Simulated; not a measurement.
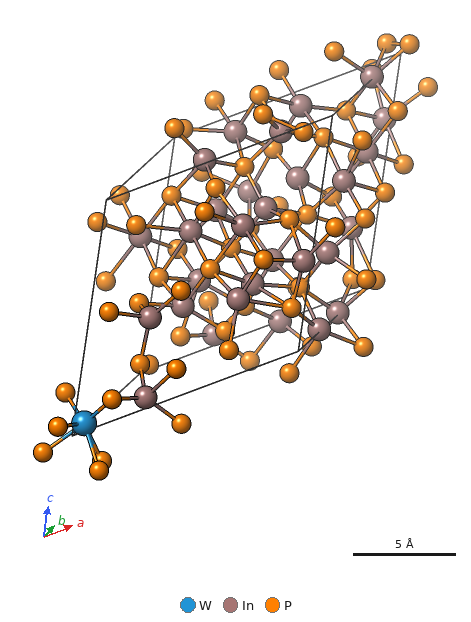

**Figure 1.** The structure (ball-and-stick view of the cell of the calculation, seen slightly off an axis; bonded neighbours outside the cell are drawn too). An atom can appear more than once, as a periodic image.

## Single-point calculation of In26WP27 (part 1 of 2)

The run: single-point calculation of In26WP27 (defect cell, 54 atoms in the cell). Method and program: DFT PBE, scalar-relativistic, plane waves, PAW, spin-polarised.

The structure derives from an entry of the Crystallography Open Database.

## Input
```yaml
crystal:
  lattice:
    - [0.0, 8.565, 8.565]
    - [8.565, 0.0, 8.565]
    - [8.565, 8.565, 0.0]
  atoms:
    - { symbol: W, position: [0.0441129526, 0.0134550137, 0.0343714214] }
    - { symbol: In, position: [-0.0403307631, 0.0133503645, 0.3947590578] }
    - { symbol: In, position: [-0.0260812777, -0.0202554224, 0.7327907756] }
    - { symbol: In, position: [-0.0141703108, 0.3513836182, 0.0044199933] }
    - { symbol: In, position: [-0.0137531947, 0.301828282, 0.3430671544] }
    - { symbol: In, position: [-0.0059761489, 0.3741288638, 0.6251716802] }
    - { symbol: In, position: [-0.0145109615, 0.6226266321, 0.0034066533] }
    - { symbol: In, position: [-0.0261954113, 0.6857905727, 0.3498430038] }
    - { symbol: In, position: [0.000288656, 0.6618091664, 0.6700025996] }
    - { symbol: In, position: [0.3176587453, -0.00094277, 0.0499557011] }
    - { symbol: In, position: [0.2797723731, 0.0157447316, 0.397774307] }
    - { symbol: In, position: [0.3957521508, -0.035492723, 0.6379762393] }
    - { symbol: In, position: [0.3435064671, 0.3212475601, -0.038023541] }
    - { symbol: In, position: [0.3294369323, 0.3617765807, 0.3360503929] }
    - { symbol: In, position: [0.3256994351, 0.3207999023, 0.6665149003] }
    - { symbol: In, position: [0.3773293691, 0.6480711996, -0.0183795426] }
    - { symbol: In, position: [0.2953245988, 0.6964020476, 0.3675056126] }
    - { symbol: In, position: [0.3410381349, 0.6378654577, 0.6652074323] }
    - { symbol: In, position: [0.6288970655, -0.0420136953, 0.0046829812] }
    - { symbol: In, position: [0.6769985544, 0.0245203571, 0.3310204223] }
    - { symbol: In, position: [0.6488780539, 0.0265468246, 0.6531718938] }
    - { symbol: In, position: [0.6766126328, 0.3368440509, -0.0412027498] }
    - { symbol: In, position: [0.6444909382, 0.3482547612, 0.3205453769] }
    - { symbol: In, position: [0.6452917659, 0.3781993102, 0.6339709427] }
    - { symbol: In, position: [0.6640805853, 0.6509728964, -0.0119685395] }
    - { symbol: In, position: [0.6368228902, 0.6486842757, 0.3441263643] }
    - { symbol: In, position: [0.6939199673, 0.6688833066, 0.6654852171] }
    - { symbol: P, position: [0.2237678429, 0.1649386311, 0.1808680459] }
    - { symbol: P, position: [0.153812767, 0.2482780339, 0.4419905565] }
    - { symbol: P, position: [0.1100737171, 0.1692462736, 0.8094324731] }
    - { symbol: P, position: [0.1354652485, 0.6358333746, 0.0838447997] }
    - { symbol: P, position: [0.1491781455, 0.5358742654, 0.476571794] }
    - { symbol: P, position: [0.1666687162, 0.4878183479, 0.8288292574] }
    - { symbol: P, position: [0.2087217548, 0.8307518883, 0.1258338906] }
    - { symbol: P, position: [0.1256164754, 0.8670471147, 0.5165441111] }
    - { symbol: P, position: [0.1560643574, 0.9763722667, 0.8036770947] }
    - { symbol: P, position: [0.651672411, 0.0837485027, 0.107896833] }
    - { symbol: P, position: [0.4867379418, 0.165405171, 0.4885555366] }
    - { symbol: P, position: [0.4662720859, 0.1316062873, 0.8493649465] }
    - { symbol: P, position: [0.5193589679, 0.4510638633, 0.1385618218] }
    - { symbol: P, position: [0.4792976939, 0.4925968479, 0.4942050623] }
    - { symbol: P, position: [0.4933749266, 0.4663219376, 0.8394555089] }
    - { symbol: P, position: [0.5038859326, 0.7770714434, 0.1631256831] }
    - { symbol: P, position: [0.4599180624, 0.8236973185, 0.4979190835] }
    - { symbol: P, position: [0.5217804865, 0.80597045, 0.8143529986] }
    - { symbol: P, position: [0.8999390707, 0.1424875537, 0.1821682536] }
    - { symbol: P, position: [0.8235972818, 0.1618693831, 0.5796903815] }
    - { symbol: P, position: [0.8535514683, 0.0796272128, 0.9614672564] }
    - { symbol: P, position: [0.8322441453, 0.4766689104, 0.2047970694] }
    - { symbol: P, position: [0.7981628547, 0.5408050472, 0.5082022532] }
    - { symbol: P, position: [0.8388320379, 0.4842735857, 0.8358357391] }
    - { symbol: P, position: [0.9746807594, 0.8303523146, 0.0935170151] }
    - { symbol: P, position: [0.81470798, 0.8589989123, 0.4932414723] }
    - { symbol: P, position: [0.8350209774, 0.8118040268, 0.8634813751] }
magnetization:
  spin_polarized: true
basis:
  ecutwfc: 420
  fft_grid_basis: typed
kpoints:
  mp_grid: { grid: [1, 1, 1] }
hamiltonian:
  xc: pbe
  pseudopotentials: { kind: paw }
scf:
  occupations: { method: gaussian, width: 0.05 }
  n_extra_bands: 20
output:
  forces: true
  stress: false
  eigenvalues: true
  bader: false
  write_density: false
  volumetric_format: npy
  populations: true
  band_densities:
    - { e_range: [-0.25, 0.25] }
    - { e_range: [-1.2, 0.0] }
    - { e_range: [0.0, 1.2] }
  dos:
    e_range: [-30, 8]
    de: 0.02
    method: { smearing: { sigma: 0.03, scheme: gaussian } }
    projected: { site_lists: { In: [In], P: [P], W: [W] } }
checkpoint:
  read: start.run
  write: ck
  compress: false
  write_wavefunctions: false
  write_every: 100000
```

Hardware: 8 threads of Arm Neoverse V1, 24 GiB of memory available, shared host.

Launch command:
```bash
dft run input.yaml --threads 8 --pin off --max-ram 16384MiB --backend cpu --events-out ev --progress --plain --runs-dir out
```

## The program's output
```
Warning: checkpoint.read: spin seed differs: saved ab4a26b1959c…, current fabeab18c3a5…; the loaded state replaces the seed-built initial guess (but the starting_ns of a DFT+U solve that opens without the state's occupation matrices), so the run may converge into the producing seed's basin, or, where the symmetry group that follows from this deck's starting moments and starting_ns does not hold the saved magnetisation, lose that magnetisation at its first build. Where atoms have moved since the state was saved, this difference can also decide whether moments are moved with them. A self-consistent run of this deck without the state starts from its starting moments and, under a DFT+U term, its starting_ns
scf.n_extra_bands = 20 over 244 filled bands (N_el = 487.0): the run solves 264 bands
Engine: dft, aarch64-unknown-linux-gnu
Pseudopotentials: kind: paw
Pseudopotential: W, paw, valence charge 14, recommended cutoff 420 eV (normal), W.paw
Pseudopotential: In, paw, valence charge 13, recommended cutoff 420 eV (normal), In.paw
Pseudopotential: P, paw, valence charge 5, recommended cutoff 420 eV (normal), P.paw
Functional definition: PBE
  parameter kappa = 0.804
  parameter beta = 0.06672455060314922
  exchange = pbe_x(kappa = kappa, mu = beta*pi^2/3)
  correlation = pbe_c(beta = beta)
Crystal: 54 atoms, lattice volume = 1256.644 Å³
Basis set: ecut = 420 eV, 24597 PW (Γ), exchange–correlation on 162×162×162 points (8 copies of the dense FFT grid, shifted against one another)
Bands: 264, of which v1, the nominal top of the filled ones, is band 244 counted from 1 (243 counted from 0)
Symmetry: 1 space group operations
Space group: P1 (ITA 1), of the structure as read, at distance tolerance 1.1e-4 Å
k-points: 1
Non-local potential: W, projectors of the file, l = 0: 3, l = 1: 2, l = 2: 2, l = 3: 1
Non-local potential: In, projectors of the file, l = 0: 2, l = 1: 2, l = 2: 2, l = 3: 2
Non-local potential: P, projectors of the file, l = 0: 2, l = 1: 2, l = 2: 2
PAW form: soft (Blöchl's): semilocal exchange-correlation on the pseudo side does not see the compensation charge
PAW one-centre angular grid: W, 590 points (default); XC on 64 Gauss nodes
PAW one-centre angular grid: In, 590 points (default); XC on 64 Gauss nodes
PAW one-centre angular grid: P, 110 points (default); XC on 64 Gauss nodes
Initial density: read from a saved state, or passed on in memory by an earlier SCF of this step, an earlier step, the calling program or the single point that the run made first
Stability of the state it starts from, as read at its close in the collinear treatment: not read negative (Ritz values of 1 − χ₀K, real part plus size of imaginary part, from 0.18 to 0.36, by its mixing steps under no symmetry); its run was given moments
Initial wavefunctions: pseudopotential atomic-orbital guess
Functional: x = pbe(κ = 0.804, μ = 0.2195149727645171), c = pbe(β = 0.06672455060314922)
iter 1 solved again at ethr=3.00e-7 eV; its pass at ethr=3.10e-3 eV (dr2=1.46e-3 eV) is discarded
SCF iter   1: F=—  HF=-176328.625866 eV  |F-HF|=—  |Δ(HF+E_count)|=         —  Δρ=9.60e-7 (↑9.58e-7 ↓9.60e-7)  dr2=5.68e-8  dr2_m=1.24e-10  M=0.001 μB ∫|m|=0.001 μB  β_m=0.30  ethr=3.00e-7  ⟨swp⟩=4.0  Hψ=3810  notcnv=0
eigensolver tolerance schedule: the retry pair's looser diagonalisation over-reported the residual by 25745.20 of it (diagonalisation noise at an unbounded share of the residual, at the tolerance the schedule requests for it); recorded, not acted on — ethr = c·dr2/N_el stays at c = 1.0e-1
preconditioner: auto → Kerker (q_TF=auto, 2.330 Å⁻¹)  [metal: Δε(μ)=0.000 eV  Ē_g=11.262 eV  σ=0.050 eV  W_gap=0.00  n_scr=282 (ndim 8)  ℏωp=22.9 eV  f_vac=0.006  D(μ)=22.57/eV (n_scr^D=136)]
spin=Collinear: Kerker preconditioning applied to the charge; magnetization (m = ρ↑ − ρ↓) channel mixes plain (no charge-response kernel on spin).
SCF iter   2: F=—  HF=-176328.626723 eV  |F-HF|=—  |Δ(HF+E_count)|=   8.57e-4  Δρ=3.17e-7 (↑3.17e-7 ↓3.01e-7)  dr2=6.82e-9  dr2_m=1.21e-10  M=0.000 μB ∫|m|=0.001 μB  β_m=0.27  ethr=1.17e-11  ⟨swp⟩=12.0  Hψ=2964  notcnv=0
SCF iter   3: F=-176328.626723 eV  HF=-176328.626723 eV  |F-HF|=2.18e-9  |Δ(HF+E_count)|=  4.95e-10  Δρ=2.44e-7 (↑2.44e-7 ↓2.33e-7)  dr2=3.83e-9  dr2_m=1.14e-10  M=0.000 μB ∫|m|=0.001 μB  ethr=1.40e-12  ⟨swp⟩=1.0  Hψ=1064  notcnv=0
SCF 1 converged in 3 iterations: F = -176328.626723 eV  dr2 = 3.83e-9
  greatest PAW one-centre occupation: 1.000 electrons in one spin orbital (limit 2), on the W atom at site 0 (counted from 0), in its partial waves of l = 0
NSCF: frozen V_eff on 1 k-points
SCF converged after 3 iterations
Magnetization: 0.0005 μB (243.5002 up, 243.4998 down)
Absolute magnetization: 0.0006 μB (∫|ρ↑−ρ↓|, with the PAW one-centre terms)
Spin contamination: 0.0000 ħ² per cell (⟨S²⟩ above its minimum at these occupations)
Per-site moments (μB) at R_I (Å): [(-2.4425615225381934e-6, 0.9625553563630773), (-2.5398910023234736e-7, 1.0226180715186963), (1.2041128952091588e-6, 1.0827478017312784), (1.529375827692536e-7, 1.0964294690019147), (1.4536683970531396e-6, 1.036548317365302), (6.828988443481496e-6, 1.1014983882778033), (3.97446075381794e-6, 1.049578116306958), (2.8370004753461064e-6, 1.0742576210731587), (8.134226215262575e-6, 1.1421429703672212), (8.120775853415143e-7, 1.0384055850915552), (2.8197957674543193e-6, 1.043004636378446), (4.855338865704961e-6, 1.0534625905760575), (2.559522772642937e-6, 1.049550437935087), (3.44027248336979e-6, 1.0510782669576866), (1.1807951287677162e-5, 1.1515422278867347), (1.6611836540945594e-6, 1.071771229256436), (2.8807581101487986e-6, 1.1064315878475284), (3.127504669127081e-7, 1.0920336189760658), (3.00517964630203e-6, 1.0620759099432353), (2.118945357285911e-6, 1.0583768121502741), (2.466922907062521e-6, 1.100088935859153), (1.1796533568396587e-7, 1.052742782624711), (1.2324928542366705e-6, 1.1233074851641416), (1.5828427833651606e-6, 1.0602607047891135), (2.90888912832606e-6, 1.072222630028985), (8.464430144713399e-6, 1.1085285978427801), (3.29360265129308e-7, 1.0211739903165171), (2.5969815588895016e-6, 1.0465830602146688), (5.918933374685619e-6, 1.036548317365302), (8.751636990916912e-6, 0.884305375482079), (7.665668613773514e-6, 0.9053672427800469), (8.889590911116053e-6, 1.0742576210731587), (1.0640370814282386e-5, 1.1021411965215409), (1.1080832034282857e-5, 0.9625553563630773), (5.282791391988926e-6, 1.0226180715186963), (7.112258990888326e-6, 0.884305375482079), (9.436350921145326e-6, 0.8997062999911761), (6.50286736969878e-6, 1.0673160522999767), (6.759607106754121e-6, 1.0384055850915552), (6.1228583098214955e-6, 1.052742782624711), (6.7361620825030125e-6, 1.0992021422798655), (3.64820464731025e-6, 1.049550437935087), (8.077340038537747e-6, 1.072222630028985), (9.547492604128341e-6, 1.043004636378446), (7.4253400423034835e-6, 1.0211739903165171), (7.674989634818575e-6, 0.9796009904944116), (2.275067282525138e-6, 1.0602607047891135), (1.3199350736387718e-5, 0.8997062999911761), (1.561078187634268e-6, 1.0432708404349316), (7.625327312386399e-6, 1.0289185638952127), (1.222326672211086e-5, 1.1061495227040417), (7.232998523180388e-6, 0.9053672427800469), (5.599164428232289e-6, 1.0642830555808076), (6.2245876184808185e-6, 1.049578116306958)]
Free energy (F): -176328.626723 eV
Harris-Foulkes:  -176328.626723 eV  (|F-HF|=2.18e-9)
Internal energy: -176328.598514 eV  (E = F + TS)
E sigma→0 (E₀):  -176328.612618 eV
Entropy (-TS):   -0.028210 eV (-0.522 meV/atom)
Fermi energy:    8.235154 eV
--- Per-component energies (eV) ---
  E_band       = -1117.549746
  E_kinetic    = 8641.376652
  E_local      = -35919.514369  (includes V_loc(G=0)·N_el)
  E_nonlocal   = 10464.910444
  E_hartree    = 14170.720368
  E_xc         = -7523.832855
  E_vxc        = -4458.232489  (∫ρ·V_xc dr)
  E_paw        = -131946.183593  (= ΣΔE_a)
  E_vpaw       = -8187.527470  (= ΣTr[D̂ρ^β])
  E_aug_tail   = 0.000693  (compensation charges beyond the density's cutoff)
  E_ewald      = -34216.075854
  E_smearing   = -0.028210  (= −TS)
  E_closure    = 0.000000  (closes the sum)
  Σ components = -176328.626723   (vs F -176328.626723, Δ=0.00e0)
```

The run behind this (54 atoms in its input, 3 SCF iterations) took 87 s (wall time) on 8 threads of Arm Neoverse V1. The machine was shared with other jobs. The program was a development build.
